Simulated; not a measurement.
# CH₃AuF₃OP: one molecule under many settings, part 2 of 2

Gaussian basis; the settings change from run to run. Earlier steps stand in the parts before.

**7. wB97/def2-mTZVPP**

Set apart from the defaults: high accuracy.

File in.yaml:

```yaml
crystal:
  periodic: [false, false, false]
  atoms:
    - {symbol: C, position_ang: [0.594681, -2.445726, 0.111863]}
    - {symbol: O, position_ang: [-0.286180, -1.564331, 0.749314]}
    - {symbol: Au, position_ang: [-0.393904, 0.323561, 0.305287]}
    - {symbol: P, position_ang: [-0.570663, 2.422350, -0.129884]}
    - {symbol: F, position_ang: [-1.899595, 2.957083, -0.712162]}
    - {symbol: F, position_ang: [-0.374558, 3.443692, 1.014326]}
    - {symbol: F, position_ang: [0.415057, 3.005743, -1.166753]}
    - {symbol: H, position_ang: [0.408293, -2.530653, -0.967713]}
    - {symbol: H, position_ang: [1.649569, -2.169603, 0.247423]}
    - {symbol: H, position_ang: [0.457289, -3.442127, 0.548291]}
basis:
  gaussian: {orbitals: def2-mTZVPP}
hamiltonian: {xc: {name: wB97}}
accuracy: high
output: {forces: true}
```

Started as:

```
$ dft run in.yaml --threads 4 --pin off --events-out ev --progress --plain --max-ram 11315MiB
```

What it wrote, shortened:

```text
Functional definition: wB97
  name "wB97"
  cite "Chai & Head-Gordon, J. Chem. Phys. 128, 084106 (2008) doi:10.1063/1.2834918"
  cite "Becke, J. Chem. Phys. 107, 8554 (1997) doi:10.1063/1.475007"
[...]
  # The coefficients of nought are those of the uniform gas.
[...]
      + integral(e_c_pw_opposite_spin*poly(b97_u_opposite, 1, cos1, cos2, cos3, cos4))
3940 factors; integrals over basis functions are off by at most 4.3e-8 eV
902 factors; integrals over basis functions are off by at most 2.0e-9 eV
[...]
mean field -24272.07360489 eV, -891.9822527773 hartree, gradient 4.2e-8 eV, S^2 0.000000; 0 other end points of the search recorded, 0 dependent functions left out
[...]
reference -24272.07360361 eV, -891.9822527301 hartree; 39, 39 occupied and 154, 154 virtual orbitals, 3940 factors
Total energy: -24272.07360361 eV, -891.9822527301 hartree
Atom 0 at     0.594681    -2.445726     0.111863 Å, force     0.179012    -0.260561    -0.106483 eV/Å
Atom 1 at    -0.286180    -1.564331     0.749314 Å, force    -0.150409    -0.294291     0.240118 eV/Å
Atom 2 at    -0.393904     0.323561     0.305287 Å, force    -0.013785    -0.161759     0.058862 eV/Å
Atom 3 at    -0.570663     2.422350    -0.129884 Å, force     0.025137    -0.517592     0.121942 eV/Å
Atom 4 at    -1.899595     2.957083    -0.712162 Å, force    -0.795687     0.303640    -0.345475 eV/Å
Atom 5 at    -0.374558     3.443692     1.014326 Å, force     0.120493     0.595453     0.688746 eV/Å
Atom 6 at     0.415057     3.005743    -1.166753 Å, force     0.603847     0.370209    -0.636792 eV/Å
Atom 7 at     0.408293    -2.530653    -0.967713 Å, force    -0.023290     0.003391    -0.042855 eV/Å
Atom 8 at     1.649569    -2.169603     0.247423 Å, force     0.039670     0.021946     0.019346 eV/Å
Atom 9 at     0.457289    -3.442127     0.548291 Å, force     0.015012    -0.060435     0.002590 eV/Å
Dipole moment:     0.076758     0.607740    -0.256300 e Å
```

Wall time 33 s (4 threads of Arm Neoverse V2, shared host); peak memory 1.5 GiB.

Largest force 0.952 eV/Å, dipole 3.19 D.

**8. PBE0/ANO-RCC-VTZP**

Options: D3(BJ) dispersion.

in.yaml, as its differences from that of step 7:

```diff
@@ -14,5 +14,3 @@
 basis:
-  gaussian: {orbitals: def2-mTZVPP}
-hamiltonian: {xc: {name: wB97}}
-accuracy: high
-output: {forces: true}
+  gaussian: {orbitals: ANO-RCC-VTZP}
+hamiltonian: {xc: {name: PBE0}, dispersion: d3bj}
```

Launched as before.

What it wrote:

```text
Functional definition: PBE0
  name "PBE0"
  cite "Adamo & Barone, J. Chem. Phys. 110, 6158 (1999) doi:10.1063/1.478522"
  cite "Perdew, Burke & Ernzerhof, Phys. Rev. Lett. 77, 3865 (1996) doi:10.1103/PhysRevLett.77.3865"
  parent pbe
  parameter a = 0.25
  parameter kappa = 0.804
  parameter beta = 0.06672455060314922
  exchange = (1 - a)*pbe_x(kappa = kappa, mu = beta*pi^2/3) + a*exact_x
  correlation = pbe_c(beta = beta)
2771 factors; their error is unknown
mean field evaluation 1: about -538081.6857 eV, gradient 7.1e1 eV
mean field evaluation 2: about -537953.9734 eV, gradient 2.3e2 eV
mean field evaluation 4: about -538090.5290 eV, gradient 1.4e1 eV
mean field evaluation 8: about -538090.8025 eV, gradient 3.0e-1 eV
mean field evaluation 16: about -538091.8591 eV, gradient 1.1e-3 eV
mean field -538091.85909954 eV, -19774.5110901460 hartree, gradient 3.1e-5 eV, S^2 0.000000; 0 other end points of the search recorded, 0 dependent functions left out
reference -538091.85916442 eV, -19774.5110925305 hartree; 69, 69 occupied and 241, 241 virtual orbitals, 2771 factors
Total energy: -538092.05913046 eV, -19774.5184411469 hartree
Relativity: scalar
```

It took 21 s on 4 threads of Arm Neoverse V2, shared host; peak memory 1.8 GiB.

**9. B97/def2-TZVPP**

Options: atoms shaken by 0.08 Å.

File in.yaml:

```yaml
crystal:
  periodic: [false, false, false]
  atoms:
    - {symbol: C, position_ang: [0.676520, -2.503579, 0.113609]}
    - {symbol: O, position_ang: [-0.287046, -1.460836, 0.602491]}
    - {symbol: Au, position_ang: [-0.295062, 0.198079, 0.514881]}
    - {symbol: P, position_ang: [-0.597853, 2.334810, 0.015755]}
    - {symbol: F, position_ang: [-1.886277, 2.788285, -0.677794]}
    - {symbol: F, position_ang: [-0.281718, 3.460727, 1.098958]}
    - {symbol: F, position_ang: [0.259700, 2.915276, -1.157102]}
    - {symbol: H, position_ang: [0.320675, -2.616594, -0.967341]}
    - {symbol: H, position_ang: [1.692102, -1.985869, 0.345539]}
    - {symbol: H, position_ang: [0.516340, -3.429146, 0.464567]}
basis:
  gaussian: {orbitals: def2-TZVPP}
hamiltonian: {xc: {name: B97}}
output: {forces: true}
```

The command is unchanged.

What it wrote, shortened:

```text
Functional definition: B97
  name "B97"
  cite "Becke, J. Chem. Phys. 107, 8554 (1997) doi:10.1063/1.475007"
[...]
      + integral(e_c_pw_opposite_spin*poly(b97_u_opposite, cos0, cos1, cos2))
1654 factors; their error is unknown
[...]
mean field -24267.86575401 eV, -891.8276171095 hartree, gradient 1.7e-5 eV, S^2 0.000000; 0 other end points of the search recorded, 0 dependent functions left out
[...]
reference -24267.86578525 eV, -891.8276182578 hartree; 39, 39 occupied and 256, 256 virtual orbitals, 1654 factors
Total energy: -24267.86578525 eV, -891.8276182578 hartree
Atom 0 at     0.676520    -2.503579     0.113609 Å, force    -0.046885     6.014086    -2.413329 eV/Å
Atom 1 at    -0.287046    -1.460836     0.602491 Å, force     0.825106   -14.191805     1.256336 eV/Å
Atom 2 at    -0.295062     0.198079     0.514881 Å, force    -0.873798    13.032082    -1.643331 eV/Å
Atom 3 at    -0.597853     2.334810     0.015755 Å, force     1.852653     0.170937     0.642051 eV/Å
Atom 4 at    -1.886277     2.788285    -0.677794 Å, force    -1.650705     0.227805     0.504095 eV/Å
Atom 5 at    -0.281718     3.460727     1.098958 Å, force    -0.667037    -0.452096    -0.807085 eV/Å
Atom 6 at     0.259700     2.915276    -1.157102 Å, force     0.908711    -0.254827     0.204036 eV/Å
Atom 7 at     0.320675    -2.616594    -0.967341 Å, force     1.494942     0.356058     0.836933 eV/Å
Atom 8 at     1.692102    -1.985869     0.345539 Å, force    -1.342133    -1.816315    -1.000317 eV/Å
Atom 9 at     0.516340    -3.429146     0.464567 Å, force    -0.500854    -3.085925     2.420612 eV/Å
Dipole moment:     0.084743    -0.077266    -0.104125 e Å
```

Wall time 12 s (4 threads of Arm Neoverse V2, shared host); peak memory 1.1 GiB.

Largest force 14.271 eV/Å, dipole 0.74 D.

**10. PBEsol/def2-TZVPD**

Set apart from the defaults: charge +1, multiplicity 2, a point charge of 0.50 e beside it, relativity set to none, high accuracy.

File in.yaml:

```yaml
crystal:
  periodic: [false, false, false]
  atoms:
    - {symbol: C, position_ang: [0.594681, -2.445726, 0.111863]}
    - {symbol: O, position_ang: [-0.286180, -1.564331, 0.749314]}
    - {symbol: Au, position_ang: [-0.393904, 0.323561, 0.305287]}
    - {symbol: P, position_ang: [-0.570663, 2.422350, -0.129884]}
    - {symbol: F, position_ang: [-1.899595, 2.957083, -0.712162]}
    - {symbol: F, position_ang: [-0.374558, 3.443692, 1.014326]}
    - {symbol: F, position_ang: [0.415057, 3.005743, -1.166753]}
    - {symbol: H, position_ang: [0.408293, -2.530653, -0.967713]}
    - {symbol: H, position_ang: [1.649569, -2.169603, 0.247423]}
    - {symbol: H, position_ang: [0.457289, -3.442127, 0.548291]}
basis:
  gaussian: {orbitals: def2-TZVPD, point_charges: [{charge: 0.50, position_ang: [5.324, 0.963, 0.299]}]}
total_charge: 1
magnetization: {spin_polarized: true, initial_magnetization: 1}
hamiltonian: {xc: {name: PBEsol}, pseudopotentials: {relativity: none}}
accuracy: high
```

The command is unchanged.

What it wrote:

```text
Functional definition: PBEsol
  name "PBEsol"
  cite "Perdew et al., Phys. Rev. Lett. 100, 136406 (2008) doi:10.1103/PhysRevLett.100.136406"
  cite "Perdew, Burke & Ernzerhof, Phys. Rev. Lett. 77, 3865 (1996) doi:10.1103/PhysRevLett.77.3865"
  parent pbesol
  exchange = pbesol_x
  correlation = pbesol_c
5116 factors; integrals over basis functions are off by at most 5.5e-8 eV
mean field evaluation 1: about -24174.2551 eV, gradient 7.6e1 eV
mean field evaluation 2: about -23913.5727 eV, gradient 2.1e2 eV
mean field evaluation 4: about -24185.8349 eV, gradient 5.0e1 eV
mean field evaluation 8: about -24195.7777 eV, gradient 1.3e0 eV
mean field evaluation 16: about -24195.7742 eV, gradient 4.6e-3 eV
mean field evaluation 32: about -24195.7742 eV, gradient 2.4e-7 eV
mean field evaluation 64: about -24195.6747 eV, gradient 1.5e0 eV
mean field -24195.77416262 eV, -889.1782999916 hartree, gradient 8.2e-8 eV, S^2 0.752701; 6 other end points of the search recorded, 0 dependent functions left out
reference -24195.77416908 eV, -889.1783002290 hartree; 39, 38 occupied and 271, 272 virtual orbitals, 5116 factors
Total energy: -24195.77416908 eV, -889.1783002290 hartree
```

Run time: 52 s. Hardware: 4 threads of Arm Neoverse V2, shared host; peak memory 3 GiB.

⟨S²⟩ 0.753.

**11. All runs side by side**

```csv
level,charge,multiplicity,geometry,functions,energy (eV),time
PBE-QIDH/def2-mTZVPP,0,1,shaken,193,-24237.627,17 s
wB97X-V/ANO-RCC-VTZP,0,1,relaxed,310,-538107.031,99 s
RPBE/def2-SVPD,1,2,relaxed,195,-24249.404,13 s
r2SCAN/def2-mTZVP,0,1,relaxed,167,-24269.562,3.4 s
r2SCAN50/def2-TZVPD,0,1,shaken,310,-24263.647,31 s
wB97/def2-mTZVPP,0,1,relaxed,193,-24272.074,33 s
PBE0/ANO-RCC-VTZP,0,1,relaxed,310,-538092.059,21 s
B97/def2-TZVPP,0,1,shaken,295,-24267.866,12 s
PBEsol/def2-TZVPD,1,2,"relaxed, point charge",310,-24195.774,52 s
```

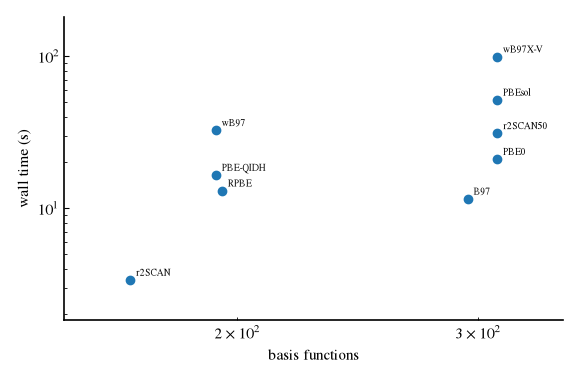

Wall time against the number of basis functions (shared host).

**12. Outcome**

This closing draws on all 2 parts.

| quantity | value |
| --- | --- |
| runs | 9 |
| quickest | r2SCAN/def2-mTZVP, 3.4 s |
| slowest | wB97X-V/ANO-RCC-VTZP, 99 s |
| spread of total energies, same state and geometry | 513837.5 eV |
| dipole, same state and geometry | 2.53 to 3.19 D |

**Reading.** wB97X-V/ANO-RCC-VTZP took 29 times as long as r2SCAN/def2-mTZVP. The jobs differ in tasks and options as well as level. The totals spread over 513837 eV; they can't be compared across methods or bases. Some of these runs are scalar-relativistic and others not, which shifts the totals of all-electron atoms past neon by several eV an atom and more; core potentials, where a basis has them, take the core out of the total altogether. At the PBE0-D4/def2-TZVP geometry and in the same state, the sound runs without point charges leave forces up to 0.95 eV/Å (wB97/def2-mTZVPP), against 23.2 eV/Å where the atoms were moved. At that geometry and state the dipole changes by 26 % between the lowest and highest value.
